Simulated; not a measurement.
# SnSb (R-3m): phonon-mediated transition temperature, part 2 of 2

Each step names its level of theory.

So far, log mean phonon energy ħω_log (meV): step 2 (coupling and resistivity: the database cell, unrelaxed, PBEsol) 9.75; step 3 (coupling and resistivity: PseudoDojo files, PBEsol PseudoDojo norm-conserving) 10.2.

In doubt: the program doubts the meshes or the phonons of the coupling sums, which bears on λ, Tc and transport values.

### Step 4. Resistivity: finite displacements

Finite displacements in a supercell are the other road to force constants and couplings; here with the base functional.

This step: DFT PBEsol, scalar-relativistic, plane waves, PAW; PAW set soft_1.

input.yaml

```yaml
crystal:
  lattice:
    - [2.1516887716, 1.2422780915, 3.514813429]
    - [-2.1516887716, 1.2422780915, 3.514813429]
    - [0.0, -2.484556183, 3.514813429]
  atoms:
    - { symbol: Sn, position: [0.0, 0.0, 0.0] }
    - { symbol: Sb, position: [0.5, 0.5, 0.5] }
kpoints:
  mp_grid: { grid: [15, 15, 15] }
hamiltonian:
  xc: pbesol
  pseudopotentials: { kind: paw, paw: { folder: soft_1 }, xc_functional: pbe }
scf:
  occupations: { method: methfessel_paxton, width: 0.2 }
output:
  eigenvalues: true
phonons:
  method: fd
  supercell: [3, 3, 3]
  temperatures: { t_max: 1000, t_step: 50 }
  qpath:
    path:
      - [[0.0, 0.0, 0.0], [0.5, 0.5, 0.5]]
      - [[0.5, 0.0, 0.0], [0.0, 0.0, 0.0]]
    npoints: 6
  electrical_resistivity:
    mesh: [24, 24, 24]
    temperatures: [20.0, 50.0, 80.0, 100.0, 150.0, 200.0, 273.0, 300.0, 400.0, 500.0, 600.0, 800.0]
  superconductivity: { mesh: [24, 24, 24], eliashberg_equations: false }
```

On the command line:

```
dft run input.yaml --threads 16 --pin off --max-ram 92160MiB --backend cuda --events-out ev --progress --plain --runs-dir out --max-vram 78GiB
```

Numbers of over 12 decimals in the logs are rounded to 6 here.

The log of the run:

```text
[...]
concurrent solve slots: 10 of 16 are kept, ahead of what memory takes: no pass of the eigensolver takes more rounds on 10
[...]
Crystal: 54 atoms, lattice volume = 1522.003 Å³
Basis set: ecut = 420 eV, 29699 PW (Γ), exchange–correlation on 180×180×180 points (8 copies of the dense FFT grid, shifted against one another)
Bands: 513, of which v1, the nominal top of the filled ones, is band 392 counted from 1 (391 counted from 0)
Symmetry: 324 space group operations
k-points: 19 of 125
[...]
SCF iter   1: F=—  HF=-333667.722311 eV  |F-HF|=—  |Δ(HF+E_count)|=         —  Δρ=5.62e-8  dr2=3.60e-11  ethr=1.00e-12  ⟨swp⟩=3.0  Hψ=24067  notcnv=0  defer=399
[...]
SCF iter   2: F=-333667.722311 eV  HF=-333667.722311 eV  |F-HF|=1.75e-10  |Δ(HF+E_count)|=  5.82e-11  S|Δr|=    0.00e0  Δρ=3.48e-8  dr2=1.42e-11  ethr=1.00e-12  ⟨swp⟩=14.7  Hψ=43663  notcnv=0
SCF 1 converged in 2 iterations: F = -333667.722311 eV  dr2 = 1.42e-11
[...]
Symmetry: 2 space group operations
k-points: 39 of 125 (time reversal used)
[...]
iter 1 solved again at ethr=3.03e-9 eV; its pass at ethr=3.10e-3 eV (dr2=2.37e-5 eV) is discarded
[...]
SCF iter   8: F=-333667.722299 eV  HF=-333667.722299 eV  |F-HF|=0.00e0  |Δ(HF+E_count)|=    0.00e0  S|Δr|=    0.00e0  Δρ=7.72e-9  dr2=1.40e-12  ethr=1.00e-12  ⟨swp⟩=6.0  Hψ=77508  notcnv=0
SCF 2 converged in 8 iterations: F = -333667.722299 eV  dr2 = 1.40e-12
[...]
SCF iter   7: F=-333667.722298 eV  HF=-333667.722298 eV  |F-HF|=0.00e0  |Δ(HF+E_count)|=    0.00e0  S|Δr|=    0.00e0  Δρ=1.44e-8  dr2=4.16e-12  ethr=1.00e-12  ⟨swp⟩=5.1  Hψ=81853  notcnv=0
SCF 3 converged in 7 iterations: F = -333667.722298 eV  dr2 = 4.16e-12
[...]
Crystal: 2 atoms, lattice volume = 56.370 Å³
[...]
SCF 4 converged in 10 iterations: F = -12358.063789 eV  dr2 = 5.27e-13
[...]
SCF converged after 2 iterations
[...]
vibrations of 27 cells: unjudged by the run; compare a larger repeat
[...]
--- Superconductivity: potentials and phonons of a 3×3×3 supercell ---
[...]
mesh         λ    ħω_log (meV)  μ* declared at (meV)
       24×24×24    0.6253          10.109               11.470
       12×12×12    0.7069          10.031               11.411
          6×6×6    0.6871          10.138               11.493
  λ by the species' shares of the modes' patterns: Sn 0.3090, Sb 0.3163
[...]
0.08      3.654         3.775             -             -             -             -              -
      0.10      3.029         3.121             -             -             -             -              -
      0.12      2.455         2.523             -             -             -             -              -
      0.13      2.188         2.246             -             -             -             -              -
      0.14      1.936         1.986             -             -             -             -              -
      0.16      1.478         1.513             -             -             -             -              -
      0.20      0.757         0.773             -             -             -             -              -
[...]
vibrations of 27 cells: unjudged by the run; compare a larger repeat
[...]
```

Run time: 3.6 min. Hardware: 1 × NVIDIA GB200 with 16 threads of Arm Neoverse V2, shared host; peak memory 7.5 GiB.

This step gave:

- volume per atom: 28.19 Å³/atom
- zero point energy: 0.03291 eV/cell
- resistivity at 300 K: 9.531 μΩ cm, mean of the axes
- coupling constant λ: 0.6253
- density of states at the Fermi level: 0.4627 states/eV a spin and cell
- log mean phonon energy ħω_log: 10.11 meV
- transport coupling constant λ_tr: 0.6566, 0.6566, 0.6568 (xx, yy, zz)
- Drude plasma energy: 8.886, 8.886, 8.892 eV (xx, yy, zz)
- resistivity times mean free path: 9.029, 9.029, 9.009 × 10⁻¹⁶ Ω m² (xx, yy, zz)
- second-moment phonon energy ħω₂: 11.47 meV
- coupling λ by branch: 0.0799, 0.0883, 0.0956, 0.148, 0.122, 0.0912 (branches by rank of frequency)

Transition temperatures:

| μ* | McMillan Tc (K) | Allen–Dynes Tc (K) |
| --- | --- | --- |
| 0.08 | 3.65 | 3.78 |
| 0.1 | 3.03 | 3.12 |
| 0.12 | 2.45 | 2.52 |
| 0.13 | 2.19 | 2.25 |
| 0.14 | 1.94 | 1.99 |
| 0.16 | 1.48 | 1.51 |
| 0.2 | 0.757 | 0.773 |

The Eliashberg function α²F has structure finer than the step of the table below, so its rows give means over 1 meV, whole bins alone (the curve runs from 0.063 to 16.1 meV). Peaks (meV: height): α²F 14.7: 1.61; α²F tr 14.7: 1.92.

Table of Eliashberg function α²F by phonon energy; means over each step:

| phonon energy (meV) | α²F | α²F tr |
| --- | --- | --- |
| 1 | 5.2e-4 | 1.5e-4 |
| 2 | 0.00324 | 0.00159 |
| 3 | 0.0195 | 0.0179 |
| 4 | 0.0525 | 0.0461 |
| 5 | 0.0941 | 0.0849 |
| 6 | 0.0840 | 0.0737 |
| 7 | 0.0859 | 0.0727 |
| 8 | 0.0884 | 0.0740 |
| 9 | 0.0877 | 0.0750 |
| 10 | 0.210 | 0.199 |
| 11 | 0.323 | 0.354 |
| 12 | 0.458 | 0.547 |
| 13 | 0.596 | 0.693 |
| 14 | 0.719 | 0.786 |
| 15 | 0.559 | 0.654 |

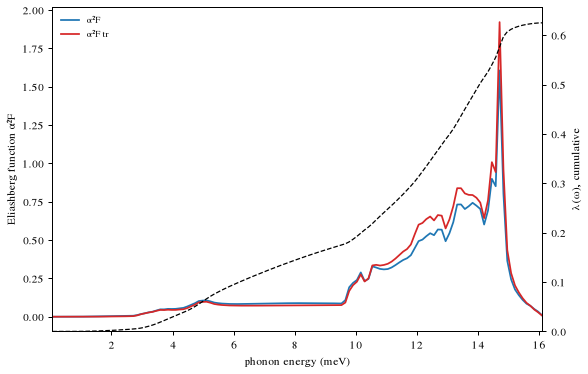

Eliashberg function α²F, plotted against phonon energy. The dashed line is the running λ.

The Eliashberg function α²F has structure finer than the step of the table below, so its rows give means over 1 meV, whole bins alone (the curve runs from 0.063 to 16.1 meV). Peaks (meV: height): α²F 14.7: 1.61; Sn 14.7: 0.706; Sb 14.7: 0.900.

Eliashberg function α²F against phonon energy; means over each step:

| phonon energy (meV) | α²F | Sn | Sb |
| --- | --- | --- | --- |
| 1 | 5.2e-4 | 2.6e-4 | 2.6e-4 |
| 2 | 0.00324 | 0.00158 | 0.00166 |
| 3 | 0.0195 | 0.0104 | 0.00914 |
| 4 | 0.0525 | 0.0288 | 0.0237 |
| 5 | 0.0941 | 0.0537 | 0.0404 |
| 6 | 0.0840 | 0.0466 | 0.0373 |
| 7 | 0.0859 | 0.0472 | 0.0387 |
| 8 | 0.0884 | 0.0483 | 0.0401 |
| 9 | 0.0877 | 0.0474 | 0.0403 |
| 10 | 0.210 | 0.110 | 0.0992 |
| 11 | 0.323 | 0.161 | 0.162 |
| 12 | 0.458 | 0.208 | 0.251 |
| 13 | 0.596 | 0.269 | 0.327 |
| 14 | 0.719 | 0.334 | 0.385 |
| 15 | 0.559 | 0.266 | 0.293 |

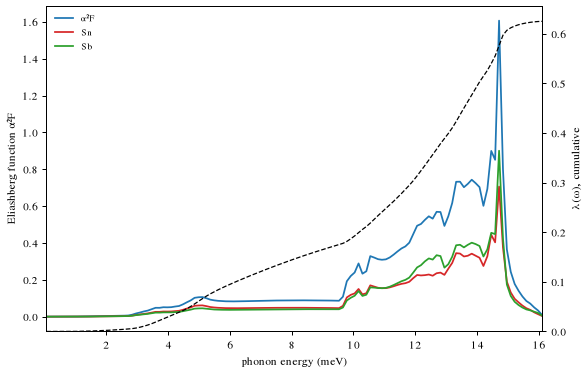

Eliashberg function α²F against phonon energy. The dashed line is the running λ.

### Step 5. What came out

```json
{"meshes": "supercell 3×3×3, k 15×15×15, scattering 24×24×24", "coupling constant λ": "0.625", "log mean phonon energy ħω_log": "10.1 meV", "Allen–Dynes Tc at μ* = 0.1": "3.12 K", "Allen–Dynes Tc at μ* = 0.13": "2.25 K"}
```

In words: In the last run (PBEsol, finite displacements, supercell 3×3×3, k 15×15×15, scattering 24×24×24), with λ = 0.63 and ħω_log = 10.1 meV, Tc at μ* = 0.13 is 2.2 K by McMillan's formula and 2.2 K by Allen and Dynes's. Raising μ* from 0.10 to 0.16 lowers the Allen–Dynes value from 3.1 to 1.5 K. By the run's own test λ is not converged in the fine mesh: it moves by 13 % between the two finest. The run's transport test calls it not converged in the mesh; ρ(300 K) moves by 20 % in the component that moves most. In 3 of the runs shown, the last among them, the interpolated phonons dip below zero somewhere, which the program warns of. Over the runs, λ takes the values 0.674, 0.617 and 0.625, in the order shown. μ* is a typed number, phonons are harmonic, and spin fluctuations are left out; at μ* = 0.13 McMillan's formula turns 1 % in λ into about 3.4 % in Tc.

[Logs are printed without paths, hosts, clocks, repeated set-up lines and the standing remarks that a program may print on its own settings, such as how far it seeks lower states.]

[Hosts, paths, dates, database ids (printed as entryN), source tags and the programs' standing remarks are cut or masked in the printed files.]
